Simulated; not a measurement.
# Geometry relaxation of Be$_{3}$CO

- system: Be$_{3}$CO (Pm-3m, 5 atoms in the cell)
- method: DFT PBEsol, scalar-relativistic, plane waves, PAW, no spin polarisation

The structure was made by swapping elements on the sites of another compound; it need not be a known phase. It belongs to a series of runs on one base structure; here: Ba -> Be, Pb -> C on all its sites, cell and atoms relaxed.

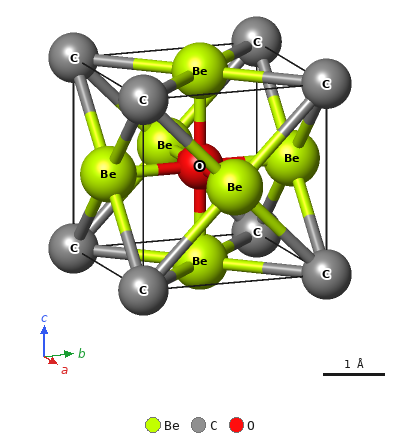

The starting structure (ball-and-stick view of the cell of the calculation, seen slightly off an axis). An atom can appear more than once, as a periodic image.

## The input
```yaml
crystal:
  lattice:
    - [3.2490557104, 0.0, 0.0]
    - [0.0, 3.2490557104, 0.0]
    - [0.0, 0.0, 3.2490557104]
  atoms:
    - { symbol: Be, position: [0.0, 0.5, 0.5] }
    - { symbol: Be, position: [0.5, 0.0, 0.5] }
    - { symbol: Be, position: [0.5, 0.5, 0.0] }
    - { symbol: C, position: [0.0, 0.0, 0.0] }
    - { symbol: O, position: [0.5, 0.5, 0.5] }
basis:
  ecutwfc: 420
kpoints:
  mp_grid: { grid: [8, 8, 8] }
hamiltonian:
  xc: pbesol
scf:
  occupations: { method: gaussian, width: 0.02 }
output:
  forces: true
  stress: true
  eigenvalues: true
relax:
  adjacent_minimum: "off"
  f_tol: 0.01
  max_steps: 60
  cell: { stress_tol: 0.1 }
```

Machine: 1 thread of Arm Neoverse V1, 24 GiB of memory available, shared host.

Command:
```bash
dft run input.yaml --threads 1 --pin off --max-ram 2560MiB --backend cpu --events-out ev --progress --plain --runs-dir out
```

## The program's output
```
Engine: dft, aarch64-unknown-linux-gnu
Pseudopotentials: kind: paw
Pseudopotential: Be, paw, valence charge 2, recommended cutoff 420 eV (normal), Be.paw
Pseudopotential: C, paw, valence charge 4, recommended cutoff 420 eV (normal), C.paw
Pseudopotential: O, paw, valence charge 6, recommended cutoff 420 eV (normal), O.paw
Functional definition: PBEsol
  exchange = pbesol_x
  correlation = pbesol_c
Crystal: 5 atoms, lattice volume = 34.298 Å³
Basis set: ecut = 420 eV, 691 PW (Γ), exchange–correlation on 48×48×48 points (8 copies of the dense FFT grid, shifted against one another)
Bands: 13, of which v1, the nominal top of the filled ones, is band 8 counted from 1 (7 counted from 0)
Symmetry: 48 space group operations
Space group: Pm-3m (ITA 221), of the structure as read, at distance tolerance 3.2e-5 Å
k-points: 35 of 512
Non-local potential: Be, projectors of the file, l = 0: 2, l = 1: 2, l = 2: 1
Non-local potential: C, projectors of the file, l = 0: 2, l = 1: 2, l = 2: 1
Non-local potential: O, projectors of the file, l = 0: 2, l = 1: 2, l = 2: 1
PAW form: soft (Blöchl's): semilocal exchange-correlation on the pseudo side does not see the compensation charge
PAW frozen core: Be, regenerated for the run's functional, and the local potential with it (the file was generated under x = pbe(κ = 0.804, μ = 0.2195149727645171), c = pbe(β = 0.06672455060314922))
PAW frozen core: C, regenerated for the run's functional, and the local potential with it (the file was generated under x = pbe(κ = 0.804, μ = 0.2195149727645171), c = pbe(β = 0.06672455060314922))
PAW frozen core: O, regenerated for the run's functional, and the local potential with it (the file was generated under x = pbe(κ = 0.804, μ = 0.2195149727645171), c = pbe(β = 0.06672455060314922))
PAW one-centre angular grid: Be, 110 points (default); XC on 64 Gauss nodes
PAW one-centre angular grid: C, 110 points (default); XC on 64 Gauss nodes
PAW one-centre angular grid: O, 110 points (default); XC on 64 Gauss nodes
Initial density: superposition of atomic densities (neutral atoms: chi_scale 0, normalization atom), corrected by the library's trained network
Initial wavefunctions: pseudopotential atomic-orbital guess
Functional: x = pbesol(κ = 0.804, μ = 0.12345679012345678), c = pbesol(β = 0.046)
SCF iter   1: F=—  HF=-1077.139683 eV  |F-HF|=—  |Δ(HF+E_count)|=         —  Δρ=1.24e-2  dr2=4.34e-2  ethr=1.77e-3  ⟨swp⟩=6.1  Hψ=2816  notcnv=0
preconditioner: auto → none  [insulator: Δε(μ)=1.810 eV  Ē_g=14.817 eV  σ=0.020 eV  W_gap=1.00  n_scr=6 (ndim 8)  ℏωp=25.4 eV  f_vac=0.000  D(μ)=0.00/eV (n_scr^D=0)  ε∞_Penn≈3.9]
SCF iter   2: F=—  HF=-1077.126517 eV  |F-HF|=—  |Δ(HF+E_count)|=   1.32e-2  Δρ=5.86e-3  dr2=7.96e-3  ethr=2.71e-4  ⟨swp⟩=2.3  Hψ=1107  notcnv=0  defer=35
SCF iter   3: F=—  HF=-1077.124097 eV  |F-HF|=—  |Δ(HF+E_count)|=   2.42e-3  Δρ=1.21e-3  dr2=5.31e-4  ethr=4.98e-5  ⟨swp⟩=2.0  Hψ=826  notcnv=0  defer=35
SCF iter   4: F=—  HF=-1077.123815 eV  |F-HF|=—  |Δ(HF+E_count)|=   2.82e-4  Δρ=7.26e-4  dr2=1.46e-4  ethr=3.32e-6  ⟨swp⟩=2.0  Hψ=523  notcnv=0  defer=35
SCF iter   5: F=—  HF=-1077.123751 eV  |F-HF|=—  |Δ(HF+E_count)|=   6.39e-5  Δρ=1.03e-4  dr2=1.06e-6  ethr=9.16e-7  ⟨swp⟩=2.1  Hψ=536  notcnv=0  defer=35
SCF iter   6: F=—  HF=-1077.123696 eV  |F-HF|=—  |Δ(HF+E_count)|=   5.49e-5  Δρ=2.43e-5  dr2=3.18e-7  ethr=6.25e-10  ⟨swp⟩=7.9  Hψ=2228  notcnv=0
SCF iter   7: F=-1077.123696 eV  HF=-1077.123696 eV  |F-HF|=1.44e-9  |Δ(HF+E_count)|=   7.83e-8  Δρ=3.06e-6  dr2=2.61e-9  ethr=6.25e-10  ⟨swp⟩=4.0  Hψ=1255  notcnv=0
SCF 1 converged in 7 iterations: F = -1077.123696 eV  dr2 = 2.61e-9
  greatest PAW one-centre occupation: 0.870 electrons in one spin orbital (limit 2), on the O atom at site 4 (counted from 0), in its partial waves of l = 0
relax step   1: F+E_penalty+E_count = -1077.12369622 eV  Δ(F+E_penalty+E_count) = +0.000e0 eV  max|allowed force component| = 1.678e-29 eV/Å  Δτ_max = 0.0000 Å  P = +0.060 GPa  Ω = 34.298 Å³  (7 SCF iters, dr2 threshold 1.00e-7 eV, accepted)
Initial density: handed on by an earlier stage of this run
Initial wavefunctions: pseudopotential atomic-orbital guess (no wavefunctions were taken with the density)
iter 1 solved again at ethr=2.52e-7 eV; its pass at ethr=3.10e-3 eV (dr2=4.03e-5 eV) is discarded
SCF iter   1: F=—  HF=-1077.123751 eV  |F-HF|=—  |Δ(HF+E_count)|=         —  Δρ=7.34e-6  dr2=1.05e-8  ethr=2.52e-7  ⟨swp⟩=2.7  Hψ=3907  notcnv=0
eigensolver tolerance schedule: the retry pair's looser diagonalisation over-reported the residual by 3816.50 of it (diagonalisation noise at 0.45 of the residual, at the tolerance the schedule requests for it); recorded, not acted on — ethr = c·dr2/N_el stays at c = 1.0e-1
preconditioner: auto → none  [insulator: Δε(μ)=1.826 eV  Ē_g=14.907 eV  σ=0.020 eV  W_gap=1.00  n_scr=6 (ndim 8)  ℏωp=25.4 eV  f_vac=0.000  D(μ)=0.00/eV (n_scr^D=0)  ε∞_Penn≈3.9]
SCF iter   2: F=—  HF=-1077.123696 eV  |F-HF|=—  |Δ(HF+E_count)|=   5.44e-5  Δρ=9.22e-6  dr2=1.67e-8  ethr=6.59e-11  ⟨swp⟩=3.0  Hψ=933  notcnv=0
SCF iter   3: F=—  HF=-1077.123696 eV  |F-HF|=—  |Δ(HF+E_count)|=   3.43e-9  Δρ=4.41e-6  dr2=2.63e-9  ethr=6.59e-11  ⟨swp⟩=2.4  Hψ=679  notcnv=0
SCF iter   4: F=—  HF=-1077.123696 eV  |F-HF|=—  |Δ(HF+E_count)|=  1.44e-10  Δρ=2.59e-6  dr2=1.10e-9  ethr=1.65e-11  ⟨swp⟩=1.8  Hψ=602  notcnv=0
SCF iter   5: F=—  HF=-1077.123696 eV  |F-HF|=—  |Δ(HF+E_count)|=  9.09e-13  Δρ=2.41e-6  dr2=8.22e-10  ethr=6.89e-12  ⟨swp⟩=1.9  Hψ=521  notcnv=0
SCF iter   6: F=-1077.123696 eV  HF=-1077.123696 eV  |F-HF|=3.68e-11  |Δ(HF+E_count)|=  3.09e-11  Δρ=1.02e-6  dr2=1.41e-10  ethr=1.25e-12  ⟨swp⟩=2.7  Hψ=1507  notcnv=0
SCF 2 converged in 6 iterations: F = -1077.123696 eV  dr2 = 1.41e-10
relax step   2: F+E_penalty+E_count = -1077.12369622 eV  Δ(F+E_penalty+E_count) = -1.231e-9 eV  max|allowed force component| = 2.130e-30 eV/Å  Δτ_max = 0.0000 Å  P = +0.061 GPa  Ω = 34.298 Å³  stress off target by 6.05e-2 GPa  SCF on the basis re-selected at this cell (its energy is not comparable with the rows above)  (6 SCF iters)
```

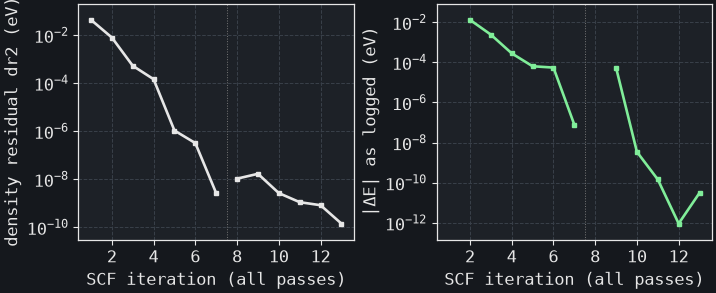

Convergence of the self-consistent field: density residual dr2 and size of the energy change against the SCF iteration. The dotted lines part the SCF passes of the relaxation: geometry steps, rejected trials and re-solves on a re-selected basis. The passes take 7 and 6 iterations.

```
basis re-selected at this cell: Δ(F+E_penalty+E_count) = -1.231e-9 eV, ΔP = +0.000 GPa vs the last step (what re-selecting the basis moved, of the pressure what is left beyond the Pulay correction that the steps carried, after the strain that the cell walked since its last selection, with what the two solves' SCF thresholds leave and, on support functions, any second-order correction that the steps lacked; it is no measure of the basis error at this ecutwfc). This SCF's stress stands 6.05e-2 GPa from its target on what of the cell is left free (relax.cell.stress_tol is 1.00e-1 GPa) and its largest allowed force component is 2.13e-30 eV/Å (relax.f_tol is 1.00e-2 eV/Å): within both
SCF converged after 6 iterations
Free energy (F): -1077.123696 eV
Harris-Foulkes:  -1077.123696 eV  (|F-HF|=3.68e-11)
Internal energy: -1077.123696 eV  (E = F + TS)
E sigma→0 (E₀):  -1077.123696 eV
Fermi energy:    11.900392 eV
--- Per-component energies (eV) ---
  E_band       = 19.172521
  E_kinetic    = 329.631796
  E_local      = -461.832189  (includes V_loc(G=0)·N_el)
  E_nonlocal   = 86.696402
  E_hartree    = 164.047520
  E_xc         = -180.245769
  E_vxc        = -216.554010  (∫ρ·V_xc dr)
  E_paw        = -419.570119  (= ΣΔE_a)
  E_vpaw       = -46.867270  (= ΣTr[D̂ρ^β])
  E_aug_tail   = 0.002538  (compensation charges beyond the density's cutoff)
  E_ewald      = -595.938858
  E_core_change = 0.084982  (= ΣΔE_core)
  E_smearing   = -0.000000  (= −TS)
  E_closure    = -0.000000  (closes the sum)
  Σ components = -1077.123696   (vs F -1077.123696, Δ=0.00e0)
--- Forces (eV/Å), atoms counted from 1 ---
  atom   1  Be     0.00000000     0.00000000    -0.00000000
  atom   2  Be     0.00000000    -0.00000000     0.00000000
  atom   3  Be     0.00000000    -0.00000000    -0.00000000
  atom   4  C     -0.00000000    -0.00000000    -0.00000000
  atom   5  O      0.00000000     0.00000000     0.00000000
  max |Σ_I F_I| component: 1.87e-30 eV/Å
--- Stress (GPa, compression-positive) ---
        0.060537      -0.000000       0.000000
        0.000000       0.060537       0.000000
        0.000000       0.000000       0.060537
  P = ⅓ Tr σ = 0.0605 GPa (0.605 kbar)
--- Band table (eV; the first three rows and the last of 35) ---
  k-point 0: bands = ["-13.7032", "-0.8731", "-0.3907", "-0.3907", "-0.3907", "9.7666", "9.7666", "9.7666", "13.7600", "13.7600", "15.2531", "18.9510", "18.9510"]
  k-point 1: bands = ["-13.6997", "-1.5811", "-0.3261", "-0.3261", "0.4761", "8.9095", "9.7019", "9.7019", "13.7327", "14.5516", "15.7378", "18.1438", "18.1438"]
  k-point 2: bands = ["-13.6912", "-2.2673", "-0.1643", "-0.1643", "1.6230", "7.4190", "9.5031", "9.5031", "13.6660", "15.4324", "17.1082", "17.1082", "17.4994"]
  k-point 34: bands = ["-13.7995", "0.4450", "0.4450", "0.4450", "2.2084", "4.4754", "4.4754", "4.4754", "16.8473", "16.8473", "16.8473", "19.2992", "19.2992"]
--- Relaxed structure (1 steps of the walk, 1 accepted, 1 SCFs on fresh bases) ---
  F+E_penalty+E_count = -1077.12369622 eV   max|allowed force component| = 2.130e-30 eV/Å   (the final SCF, on the basis selected at the relaxed cell)
  cell:  # Å, volume = 34.2982 Å³
    - [3.2490557104, 0.0, 0.0]
    - [0.0, 3.2490557104, 0.0]
    - [0.0, 0.0, 3.2490557104]
  atoms:
    - { symbol: Be, position: [0.0, 0.5, 0.5] }
    - { symbol: Be, position: [0.5, 0.0, 0.5] }
    - { symbol: Be, position: [0.5, 0.5, 0.0] }
    - { symbol: C, position: [0.0, 0.0, 0.0] }
    - { symbol: O, position: [0.5, 0.5, 0.5] }
```

## Trajectory as extended XYZ (Å, eV, eV/Å), 2 frames, from step=1 to step=2
```
5
Lattice="3.2491 0.0000 0.0000 0.0000 3.2491 0.0000 0.0000 0.0000 3.2491" Properties=species:S:1:pos:R:3:forces:R:3 step=1 energy=-1077.12370 pressure_GPa=0.06
Be    0.0000    1.6245    1.6245    0.0000   0.0000   0.0000
Be    1.6245    0.0000    1.6245    0.0000   0.0000   0.0000
Be    1.6245    1.6245    0.0000    0.0000   0.0000   0.0000
C     0.0000    0.0000    0.0000    0.0000   0.0000   0.0000
O     1.6245    1.6245    1.6245    0.0000   0.0000   0.0000
5
Lattice="3.2491 0.0000 0.0000 0.0000 3.2491 0.0000 0.0000 0.0000 3.2491" Properties=species:S:1:pos:R:3:forces:R:3 step=2 energy=-1077.12370 pressure_GPa=0.06
Be    0.0000    1.6245    1.6245    0.0000   0.0000   0.0000
Be    1.6245    0.0000    1.6245    0.0000   0.0000   0.0000
Be    1.6245    1.6245    0.0000    0.0000   0.0000   0.0000
C     0.0000    0.0000    0.0000    0.0000   0.0000   0.0000
O     1.6245    1.6245    1.6245    0.0000   0.0000   0.0000
```

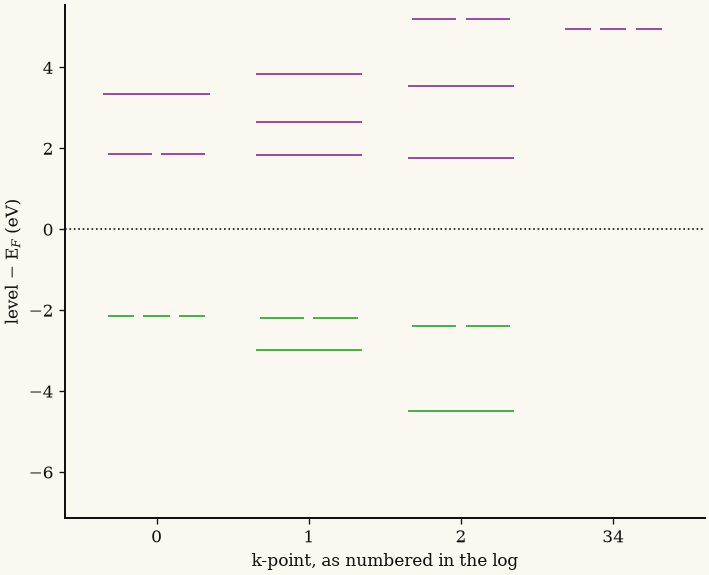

Kohn–Sham levels near the Fermi level (dotted) at the few k-points that the log prints; levels within 0.02 eV of each other stand side by side. Among these points the highest filled and lowest empty levels are 3.90 eV apart; the gap on the full mesh, 1.83 eV, has an edge at a point that isn't printed.

## Key numbers

```csv
quantity,value
outcome,converged
space group (tolerance 0.01 Å),Pm-3m (221)
electrons treated,16
free energy,−1077.1237 eV
Fermi energy,11.900 eV
gap on the k-point mesh,1.83 eV
pressure,0.06 GPa
final volume,34.30 Å³
largest force (length of the vector) at the end,under 0.001 eV/Å
final cell,"a = 3.249 Å, b = 3.249 Å, c = 3.249 Å, α = 90.00°, β = 90.00°, γ = 90.00°"
wall time,3.1 s
peak memory,0.29 GiB
```
